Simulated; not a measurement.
## WS2: single-point calculation

- system: WS2 (3 atoms in the cell)
- method: DFT, PBEsol, dispersion d4, plane waves, PAW, no spin polarisation

The structure derives from an entry of the Crystallography Open Database.

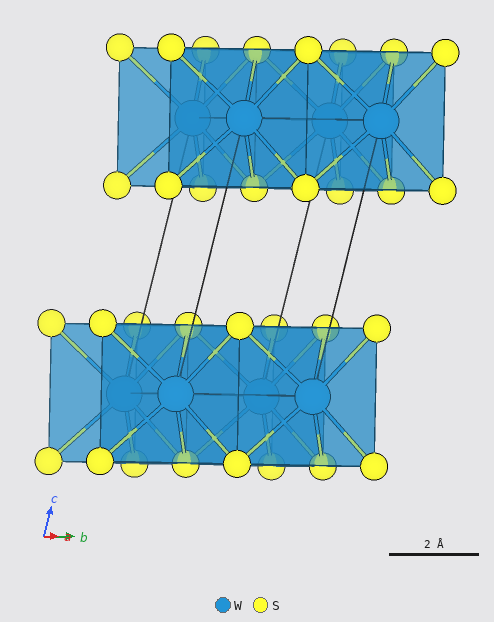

**Figure 1.** The structure as given in the input (polyhedral view of the reduced cell, seen at an oblique angle; polyhedra are completed across the faces of the cell). An atom can appear more than once, as a periodic image.

### Input file
```yaml
crystal:
  lattice:
    - [5.4440449711, 0.0, -3.32339e-05]
    - [1.814681657, 6.2832906224, -2.99466e-05]
    - [2.72201279, -4.7695e-06, 1.5744379562]
  atoms:
    - { symbol: W, position: [0.0005890126, -0.0020066161, 3.6283e-06] }
    - { symbol: S, position: [0.2509403148, 0.2472783761, 4.2531e-06] }
    - { symbol: S, position: [0.4171706725, 0.74862824, -7.8813e-06] }
basis:
  ecutwfc: 420
kpoints:
  mp_grid: { grid: [5, 4, 16] }
hamiltonian:
  xc: pbesol
  dispersion: d4
scf:
  occupations: { method: gaussian, width: 0.02 }
output:
  forces: true
  eigenvalues: true
  stress: true
```

Hardware: 4 threads of Intel Xeon (Granite Rapids), 32 GiB of memory available, shared host.

Launch command:
```bash
dft run input.yaml --threads 4 --pin off --max-ram 10240MiB --backend cpu --events-out ev --progress --plain --runs-dir out
```

### The program's output
```
Warning: 1 symmetry operations that the atoms keep within the bar at which the run's group was sought (crystal.symmetry.tolerance 1.0e-5, or twice it) were not taken beside the 1 unitary ones that the detection took (of a slab, those that keep its plane). If the more symmetric cell is meant, write the vectors of crystal.lattice to more decimals, or, with the positions in fractional coordinates, give it by lengths and angles (which lays the cell in the standard orientation, to which the deck's other Cartesian keys then refer), with the lengths that are meant to be equal typed equal, the angles likewise, and each angle that the symmetry fixes typed at its exact value (of a frozen-density pass: in the run whose state it reads). The detection then takes those 1 too, where the atoms keep them as a group. The lattice (crystal.lattice as typed, or as saved on a frozen-density pass laid at its state's geometry) misses each of them by more than the tolerance, the farthest off changing a squared length by the fraction 2.7e-5. The run does not impose them: its cell is that one, or, where this deck is also told that its lattice was moved onto its group, that cell laid onto the operations that were taken. If the cell is strained on purpose, what lies past the tolerance is rightly left out.
Engine: dft, x86_64-unknown-linux-gnu
Pseudopotentials: kind: paw
Pseudopotential: W, paw, valence charge 14, recommended cutoff 420 eV (normal), W.paw
Pseudopotential: S, paw, valence charge 6, recommended cutoff 420 eV (normal), S.paw
Functional definition: PBEsol
  exchange = pbesol_x
  correlation = pbesol_c
Crystal: 3 atoms, lattice volume = 53.857 Å³
Basis set: ecut = 420 eV, 1029 PW (Γ), exchange–correlation on 80×90×48 points (8 copies of the dense FFT grid, shifted against one another)
Bands: 17, of which v1, the nominal top of the filled ones, is band 13 counted from 1 (12 counted from 0)
Symmetry: 1 space group operations
Space group: P1 (ITA 1), of the structure as read, at distance tolerance 3.8e-5 Å
k-points: 162 of 320 (time reversal used)
Non-local potential: W, projectors of the file, l = 0: 3, l = 1: 2, l = 2: 2, l = 3: 1
Non-local potential: S, projectors of the file, l = 0: 2, l = 1: 2, l = 2: 2
PAW form: soft (Blöchl's): semilocal exchange-correlation on the pseudo side does not see the compensation charge
PAW frozen core: W, regenerated for the run's functional, and the local potential with it (the file was generated under x = pbe(κ = 0.804, μ = 0.2195149727645171), c = pbe(β = 0.06672455060314922))
PAW frozen core: S, regenerated for the run's functional, and the local potential with it (the file was generated under x = pbe(κ = 0.804, μ = 0.2195149727645171), c = pbe(β = 0.06672455060314922))
PAW one-centre angular grid: W, 590 points (default); XC on 64 Gauss nodes
PAW one-centre angular grid: S, 110 points (default); XC on 64 Gauss nodes
Initial density: superposition of atomic densities (neutral atoms: chi_scale 0, normalization atom), corrected by the library's trained network
Initial wavefunctions: pseudopotential atomic-orbital guess
Functional: x = pbesol(κ = 0.804, μ = 0.12345679012345678), c = pbesol(β = 0.046)
SCF iter   1: F=—  HF=-12029.844078 eV  |F-HF|=—  |Δ(HF+E_count)|=         —  Δρ=8.60e-3  dr2=6.96e-2  ethr=1.77e-3  ⟨swp⟩=6.0  Hψ=16431  notcnv=0
preconditioner: auto → none  [insulator: Δε(μ)=1.080 eV  Ē_g=8.819 eV  σ=0.020 eV  W_gap=1.00  n_scr=16 (ndim 8)  ℏωp=21.5 eV  f_vac=0.021  D(μ)=0.00/eV (n_scr^D=0)  ε∞_Penn≈6.9]
SCF iter   2: F=—  HF=-12029.868092 eV  |F-HF|=—  |Δ(HF+E_count)|=   2.40e-2  Δρ=1.03e-2  dr2=2.05e-1  ethr=2.68e-4  ⟨swp⟩=3.3  Hψ=6507  notcnv=0  recentre
SCF iter   3: F=—  HF=-12029.835223 eV  |F-HF|=—  |Δ(HF+E_count)|=   3.29e-2  Δρ=3.53e-3  dr2=5.42e-3  ethr=2.68e-4  ⟨swp⟩=3.0  Hψ=4857  notcnv=0
SCF iter   4: F=—  HF=-12029.836333 eV  |F-HF|=—  |Δ(HF+E_count)|=   1.11e-3  Δρ=9.93e-4  dr2=1.82e-4  ethr=2.08e-5  ⟨swp⟩=2.3  Hψ=5089  notcnv=0
SCF iter   5: F=—  HF=-12029.836564 eV  |F-HF|=—  |Δ(HF+E_count)|=   2.31e-4  Δρ=2.52e-4  dr2=3.54e-5  ethr=6.99e-7  ⟨swp⟩=2.0  Hψ=3956  notcnv=0
SCF iter   6: F=—  HF=-12029.836569 eV  |F-HF|=—  |Δ(HF+E_count)|=   5.13e-6  Δρ=1.24e-4  dr2=1.91e-5  ethr=1.36e-7  ⟨swp⟩=2.0  Hψ=4049  notcnv=0
SCF iter   7: F=—  HF=-12029.836568 eV  |F-HF|=—  |Δ(HF+E_count)|=   1.12e-6  Δρ=5.63e-5  dr2=3.66e-6  ethr=7.33e-8  ⟨swp⟩=1.0  Hψ=2754  notcnv=0
SCF iter   8: F=—  HF=-12029.836568 eV  |F-HF|=—  |Δ(HF+E_count)|=   9.61e-9  Δρ=1.20e-5  dr2=1.03e-7  ethr=1.41e-8  ⟨swp⟩=2.5  Hψ=3726  notcnv=0
SCF iter   9: F=-12029.836568 eV  HF=-12029.836568 eV  |F-HF|=5.26e-10  |Δ(HF+E_count)|=   2.31e-8  Δρ=2.41e-6  dr2=2.24e-9  ethr=3.85e-10  ⟨swp⟩=5.0  Hψ=10089  notcnv=0
SCF 1 converged in 9 iterations: F = -12029.836568 eV  dr2 = 2.24e-9
  greatest PAW one-centre occupation: 1.000 electrons in one spin orbital (limit 2), on the W atom at site 0 (counted from 0), in its partial waves of l = 0
SCF converged after 9 iterations
Free energy (F): -12029.836568 eV
Harris-Foulkes:  -12029.836568 eV  (|F-HF|=5.26e-10)
Internal energy: -12029.836568 eV  (E = F + TS)
E sigma→0 (E₀):  -12029.836568 eV
Fermi energy:    11.895267 eV
--- Per-component energies (eV) ---
  E_band       = -194.329961
  E_kinetic    = 667.124504
  E_local      = -1841.832919  (includes V_loc(G=0)·N_el)
  E_nonlocal   = 60.352671
  E_hartree    = 736.319086
  E_xc         = -458.846889
  E_vxc        = -415.181438  (∫ρ·V_xc dr)
  E_paw        = -9604.538545  (= ΣΔE_a)
  E_vpaw       = -137.430788  (= ΣTr[D̂ρ^β])
  E_aug_tail   = -0.000068  (compensation charges beyond the density's cutoff)
  E_ewald      = -1587.999196
  E_disp       = -0.760902  (pairwise vdW)
  E_core_change = 0.345691  (= ΣΔE_core)
  E_smearing   = -0.000000  (= −TS)
  E_closure    = 0.000000  (closes the sum)
  Σ components = -12029.836568   (vs F -12029.836568, Δ=0.00e0)
--- Forces (eV/Å), atoms counted from 1 ---
  atom   1  W      0.00087189    -0.00053389     0.00000453
  atom   2  S     -0.00034060     0.01877457     0.00000255
  atom   3  S     -0.00053122    -0.01823154    -0.00000698
  max |Σ_I F_I| component: 9.14e-6 eV/Å
--- Stress (GPa, compression-positive) ---
       -1.712504       0.004476      -0.000039
        0.004476      -1.877278      -0.000027
       -0.000039      -0.000027      -2.085941
  P = ⅓ Tr σ = -1.8919 GPa (-18.919 kbar)
--- Band table (eV; the first three rows and the last of 162) ---
  k-point 0: bands = ["-63.0717", "-27.3881", "-27.1907", "-27.1873", "-4.2325", "-2.2744", "3.7934", "7.9023", "7.9247", "9.1716", "9.1859", "9.7361", "10.1490", "13.7016", "13.7126", "13.9733", "13.9929"]
  k-point 1: bands = ["-63.0695", "-27.3802", "-27.2336", "-27.1979", "-4.0303", "-2.2091", "4.0322", "7.4150", "8.1199", "8.4563", "8.8308", "10.0356", "10.1605", "13.3825", "13.6260", "13.8013", "14.1010"]
  k-point 2: bands = ["-63.0638", "-27.3599", "-27.3372", "-27.2297", "-3.4717", "-2.0306", "4.6391", "6.4670", "7.5361", "7.9093", "8.5338", "9.9337", "9.9922", "12.6469", "13.4797", "13.8004", "14.9832"]
  k-point 161: bands = ["-63.0515", "-27.5650", "-27.3160", "-27.2867", "-1.8648", "-1.6293", "4.1549", "5.4121", "6.2337", "7.2924", "8.6200", "9.1587", "10.0298", "13.7217", "14.2184", "14.9215", "15.3698"]
```

### Key numbers

```tsv
quantity	value
outcome	converged
space group (tolerance 0.01 Å)	R3m (160)
electrons treated	26
free energy	−12029.8366 eV
Fermi energy	11.895 eV
gap on the k-point mesh	1.09 eV
pressure	−1.89 GPa
largest force (length of the vector)	0.019 eV/Å
wall time	2.5 s (CPU time 9.1 s)
peak memory	0.55 GiB
```

### Notes

Settings chosen away from the usual ones: hamiltonian.dispersion set to d4. Warnings of the run: near-symmetries of the structure were not used. Spin–orbit coupling is left out, which matters for W.
